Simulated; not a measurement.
# Al$_{2}$O$_{3}$: 6 runs along one coordinate

System: Al$_{2}$O$_{3}$ (P-6m2, 5 atoms in the cell).
Method: DFT LDA+D3(BJ), scalar-relativistic, plane waves, PAW, PAW set soft_1, no spin polarisation.

The 6 runs differ only in the geometry, by a strain of the cell at fixed fractional positions. Against run 4, the strain is εzz = η. The structure derives from a Materials Project entry.

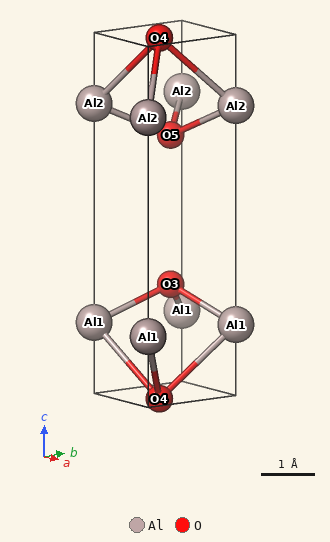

Figure 1. The structure of run 4 (ball-and-stick view of the cell of the calculation, seen slightly off an axis; atoms are numbered from 1 in the order of the input).

### Input of run 4
```yaml
crystal:
  lattice:
    - [2.7371, 0.0, 0.0]
    - [-1.36855, 2.3703981327, 0.0]
    - [0.0, 0.0, 6.9395197271]
  atoms:
    - { symbol: Al, position: [0.0, 0.0, 0.1965477898] }
    - { symbol: Al, position: [0.0, 0.0, 0.8034522102] }
    - { symbol: O, position: [0.3333333333, 0.6666666667, 0.2931655293] }
    - { symbol: O, position: [0.6666666667, 0.3333333333, 0.0] }
    - { symbol: O, position: [0.3333333333, 0.6666666667, 0.7068344707] }
basis:
  ecutwfc: 520.0
kpoints:
  mp_grid: { grid: [9, 9, 4] }
hamiltonian:
  xc: lda
  pseudopotentials: { kind: paw, paw: { folder: soft_1 } }
  dispersion: d3bj
scf:
  occupations: { method: gaussian, width: 0.05 }
output:
  forces: true
  stress: true
  eigenvalues: true
```

Command:
```bash
dft run input.yaml --threads 1 --pin off --max-ram 2048MiB --backend cpu --events-out ev --progress --plain --runs-dir out
```

Lattice vectors (Å) and fractional positions of run 4:
```
   2.737100    0.000000    0.000000
  -1.368550    2.370398    0.000000
   0.000000    0.000000    6.939520
Al  0.000000  0.000000  0.196548
Al  0.000000  0.000000  0.803452
O   0.333333  0.666667  0.293166
O   0.666667  0.333333  0.000000
O   0.333333  0.666667  0.706834
```

Run 5 differs from it as follows:
```diff
-    - [0.0, 0.0, 6.9395197271]
+    - [0.0, 0.0, 7.3559]
```

### Results, with one run withheld

```csv
run,strain parameter η (%),"free energy per atom, from the lowest run given (meV)",pressure (GPa),gap on the mesh (eV)
1,−8.9995,120.05,39.34,5.35
2,−6.0007,56.20,30.78,5.53
3,−3.0005,17.23,23.45,5.66
4,0.0000,0.00,17.16,5.72
5,6.0001,?,?,?
6,9.0003,53.85,3.11,5.22
```

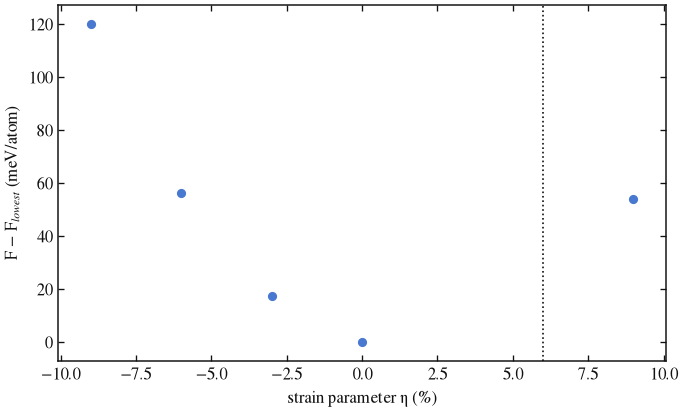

Figure 2. Free energy per atom of the runs given; the dotted line marks run 5.

What should run 5 give?

A cubic polynomial in the coordinate, fitted to the 5 runs given, misses them by at most 0.08 meV per atom. With x = η + 1.8001, it reads F = 7.8124 − 6.3589 x + 1.1625 x² − 0.016579 x³ (meV per atom). At run 5 it gives 21.07 meV per atom, and the run itself gives 20.46. The fit has its minimum at η = 1.1169 %. So low a polynomial doesn't follow these energies more closely. The gap on the mesh lies between 5.22 eV (run 6) and 5.72 eV (run 4); run 5 has 5.67 eV. These are gaps of this functional on this mesh, which can miss the band edges; they aren't the measured gap.

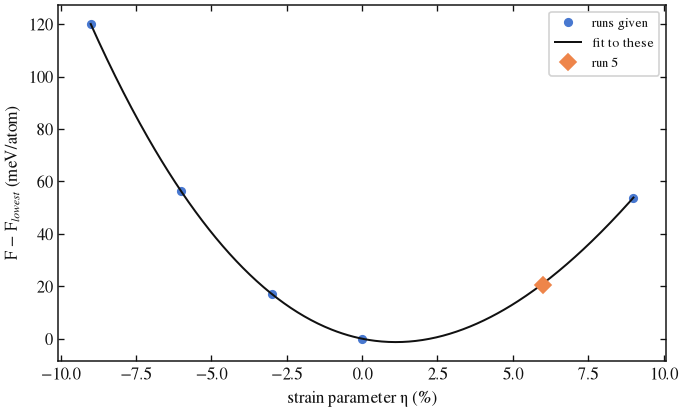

Figure 3. The fit and the withheld run.

### Output, shortened to warnings, some set-up lines, iterations and results (run 5)
```
Warning: [file] the record states the generating functional pbe (its physics header spells it `PBE`), which answers neither for hamiltonian.xc's functional nor for the lda family's — results may be inconsistent (PPs are generated against a specific XC)
Warning: [file] the record states the generating functional pbe (its physics header spells it `PBE`), which answers neither for hamiltonian.xc's functional nor for the lda family's — results may be inconsistent (PPs are generated against a specific XC)
Warning: the engine holds no damping parameters fitted to this dispersion correction and functional, so the run takes those fitted to pbe (hamiltonian.dispersion, under Limitations)
Basis set: ecut = 520 eV, 1275 PW (Γ)
Symmetry: 12 space group operations
k-points: 36 of 324 (time reversal used)
Initial density: superposition of atomic densities (chi_scale 0.1, normalization cell, long waves kept (reshape's long-wave potential 0.25 eV rms))
[...]
SCF iter   1: F=—  HF=-2701.590148 eV  |F-HF|=—  |Δ(HF+E_count)|=         —  Δρ=1.22e-1  dr2=6.65e0  ethr=3.10e-3  ⟨swp⟩=6.5  Hψ=3760  notcnv=0
SCF iter   2: F=—  HF=-2699.459051 eV  |F-HF|=—  |Δ(HF+E_count)|=    2.13e0  Δρ=3.30e-2  dr2=3.34e-1  ethr=3.10e-3  ⟨swp⟩=3.0  Hψ=1597  notcnv=0  defer=36
SCF iter   3: F=—  HF=-2699.345821 eV  |F-HF|=—  |Δ(HF+E_count)|=   1.13e-1  Δρ=1.15e-2  dr2=4.01e-2  ethr=1.39e-3  ⟨swp⟩=2.6  Hψ=1040  notcnv=0  defer=36
SCF iter   4: F=—  HF=-2699.334598 eV  |F-HF|=—  |Δ(HF+E_count)|=   1.12e-2  Δρ=1.35e-3  dr2=1.05e-3  ethr=1.67e-4  ⟨swp⟩=3.0  Hψ=1107  notcnv=0  defer=36
SCF iter   5: F=—  HF=-2699.334298 eV  |F-HF|=—  |Δ(HF+E_count)|=   3.01e-4  Δρ=4.51e-4  dr2=7.15e-5  ethr=4.39e-6  ⟨swp⟩=2.1  Hψ=921  notcnv=0
SCF iter   6: F=—  HF=-2699.334279 eV  |F-HF|=—  |Δ(HF+E_count)|=   1.85e-5  Δρ=1.24e-4  dr2=2.90e-6  ethr=2.98e-7  ⟨swp⟩=2.0  Hψ=900  notcnv=0
SCF iter   7: F=-2699.334279 eV  HF=-2699.334279 eV  |F-HF|=4.05e-9  |Δ(HF+E_count)|=   4.68e-7  Δρ=1.10e-5  dr2=2.46e-8  ethr=4.17e-10  ⟨swp⟩=5.9  Hψ=3536  notcnv=0
SCF 1 converged in 7 iterations: F = -2699.334279 eV  dr2 = 2.46e-8
SCF converged after 7 iterations
Free energy (F): -2699.334279 eV
Harris-Foulkes:  -2699.334279 eV  (|F-HF|=4.05e-9)
Internal energy: -2699.334279 eV  (E = F + TS)
E sigma→0 (E₀):  -2699.334279 eV
Fermi energy:    8.166964 eV
--- Per-component energies (eV) ---
  E_band       = -21.628753
  E_kinetic    = 568.950845
  E_local      = -1268.051745  (includes V_loc(G=0)·N_el)
  E_nonlocal   = 185.675106
  E_hartree    = 487.341903
  E_xc         = -292.017719
  E_vxc        = -338.220850  (∫ρ·V_xc dr)
  E_paw        = -1348.972299  (= ΣΔE_a)
  E_vpaw       = -144.664562  (= ΣTr[D̂ρ^β])
  E_aug_tail   = 0.000678  (compensation charges beyond the density's cutoff)
  E_ewald      = -1031.604936
  E_disp       = -1.058310  (pairwise vdW)
  E_core_change = 0.402198  (= ΣΔE_core)
  E_smearing   = -0.000000  (= −TS)
  E_closure    = -0.000000  (closes the sum)
  Σ components = -2699.334279   (vs F -2699.334279, Δ=0.00e0)
--- Forces (eV/Å), atoms counted from 1 ---
  atom   1  Al     0.00000000    -0.00000000    -1.38610436
  atom   2  Al     0.00000000    -0.00000000     1.38610436
  atom   3  O     -0.00000000     0.00000000     0.01832813
  atom   4  O      0.00000000    -0.00000000    -0.00000000
  atom   5  O     -0.00000000     0.00000000    -0.01832813
  max |Σ_I F_I| component: 3.15e-16 eV/Å
--- Stress (GPa, compression-positive) ---
       18.459180       0.000000      -0.000000
        0.000000      18.459180       0.000000
       -0.000000       0.000000     -15.603941
  P = ⅓ Tr σ = 7.1048 GPa (71.048 kbar)
```

Notes on the run: the PAW datasets were made with another functional; the dispersion correction has no parameters fitted for this combination and takes those fitted for PBE.

Cost: 6 timed runs behind this (LDA+D3(BJ) single point; inputs of 5 atoms) needed 6.6 to 7.8 s of wall time each (median 7.2 s), on one thread of Arm Neoverse N1. The hosts were shared with other jobs. The program was a development build.
